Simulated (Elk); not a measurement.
# Cu: 7 runs along one coordinate

System: Cu (1 atom in the cell).
Method: Kohn-Sham DFT of a periodic cell, PBEsol, APW+lo converged, no spin polarisation (Elk 11.2.3 (patched build)).

The 7 runs differ only in the geometry, by an even scaling of the cell at fixed fractional positions. The structure derives from an entry of the Crystallography Open Database.

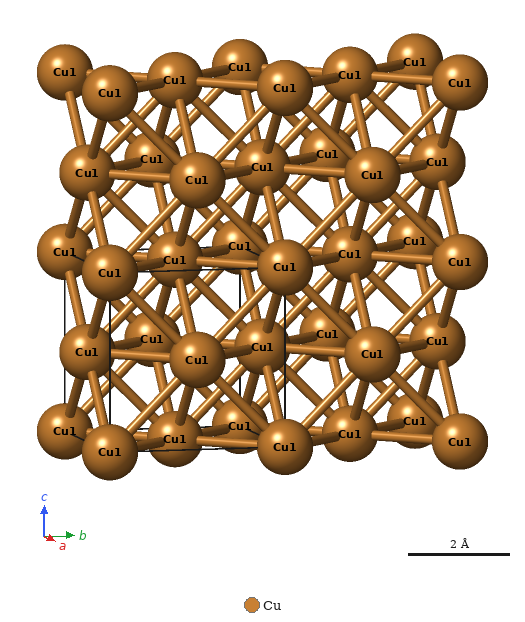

Figure 1. The structure of run 4 (ball-and-stick view of the cell 4 times as large as that of the calculation, set on its symmetry axes, repeated 1 × 2 × 2, seen slightly off an axis; atoms are numbered from 1 in the order of the input). An atom can appear more than once, as a periodic image.

## Input of run 4
```
tasks
  0

xctype
  22

rgkmax
  10.0

gmaxvr
  20.0

lmaxapw
  10

lmaxo
  8

nrmtscf
  1.5

nxlo
  2

lorbcnd
  .true.

nempty
  8

epspot
  1e-06

epsengy
  1e-05

maxscl
  120

stype
  3

swidth
  0.001837466

tforce
  .true.

sppath
  './'

avec
  0.00000000000 3.41567997026 3.41567997026
  3.41567997026 0.00000000000 3.41567997026
  3.41567997026 3.41567997026 0.00000000000

atoms
  1
  'Cu.in'
  1
  0.0000000000 0.0000000000 0.0000000000   0.000 0.000 0.000

ngridk
  13 13 13
```

Command:
```bash
OMP_NUM_THREADS=2 elk
```

Lattice vectors (Å) and fractional positions of run 4:
```
   0.000000    1.807500    1.807500
   1.807500    0.000000    1.807500
   1.807500    1.807500    0.000000
Cu  0.000000  0.000000  0.000000
```

Run 6 has the same physical settings and fractional positions; its lattice vectors (Å) are:
```
   0.000000    1.831286    1.831286
   1.831286    0.000000    1.831286
   1.831286    1.831286    0.000000
```

## Results, with one run withheld

| run | volume per atom (Å³) | free energy per atom, from the lowest run given (meV) |
| --- | --- | --- |
| 1 | 11.102 | 1.90 |
| 2 | 11.338 | 0.00 |
| 3 | 11.574 | 3.27 |
| 4 | 11.810 | 11.00 |
| 5 | 12.047 | 22.69 |
| 6 | 12.283 | ? |
| 7 | 12.519 | 56.22 |

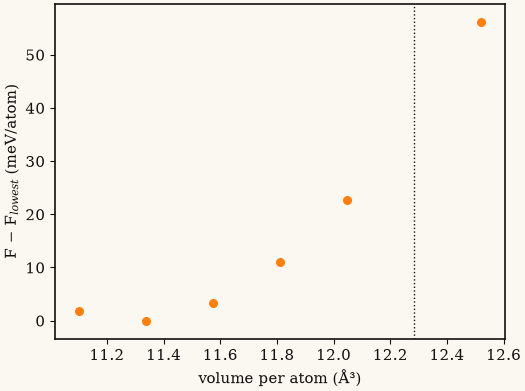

Figure 2. Free energy per atom of the runs given; the dotted line marks run 6.

Estimate the energy of run 6 from the others.

A cubic polynomial in V^(−2/3) (the Birch–Murnaghan form), fitted to the 6 runs given, misses them by at most 0.03 meV per atom. With x = V^(−2/3) − 0.19385 Å⁻², it reads F = 7.4161 − 3141.1 x + 3.2744e+05 x² + 7.9726e+05 x³ (meV per atom). At run 6 it gives 37.92 meV per atom, and the run itself gives 37.91. The fit has its minimum at 11.302 Å³ per atom, where V d²F/dV² gives 168 GPa: the bulk modulus at this level, since symmetry fixes the shape and the positions.

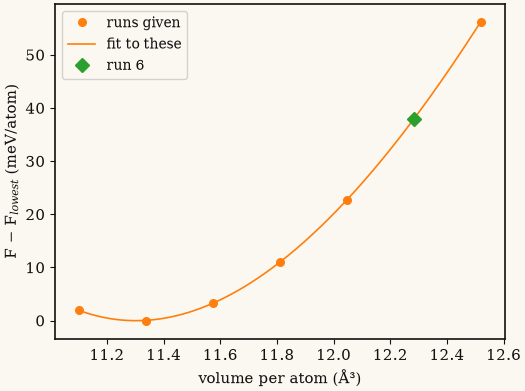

Figure 3. The fit and the withheld run.

## End of the output (run 6)
```
[...]
 exchange                    :     -64.663865547122
 correlation                 :     -1.5928113309857
 electron entropic           :    -0.10023254029964E-03
 total energy                :     -1653.6942797255



Charges :
 core                        :    12.00000000
 valence                     :    17.00000000
 interstitial                :    1.070483360
 muffin-tins (core leakage)
  species : 1 (Cu)
   atom 1                    :    27.92951664     (  0.3485858698E-03)
 total in muffin-tins        :    27.92951664
 total calculated charge     :    28.99977857
 total charge                :    29.00000000
 error                       :   0.2214320647E-03

┌──────────────────────────────┐
│ Self-consistent loop stopped │
└──────────────────────────────┘

Warning : core states of species 1 leak from the muffin-tin :   0.3485858698E-03

Wrote STATE.OUT

Warning : forces can be off the total's slope at a low rgkmax or by a GGA

Forces :
 species :    1 (Cu)
  atom :    1
   Hellmann-Feynman          :    -0.00000000    0.00000000    0.00000000
   IBS                       :     0.00000000   -0.00000000   -0.00000000
   total force               :     0.00000000    0.00000000    0.00000000
   total magnitude           :     0.00000000
```

The program warns: core states of species 1 leak from the muffin-tin; forces can be off the total's slope: 2 to 8 per cent in diamond at rgkmax 7 and under, 4e-4 Ha/bohr in iron by PBE: check them with a larger rgkmax.

Run times: 7 timed runs behind this (PBEsol equation of state) needed 17 to 18 s of wall time each (median 18 s), on 2 threads of Arm Neoverse V1. The hosts were shared, so the times are rough.
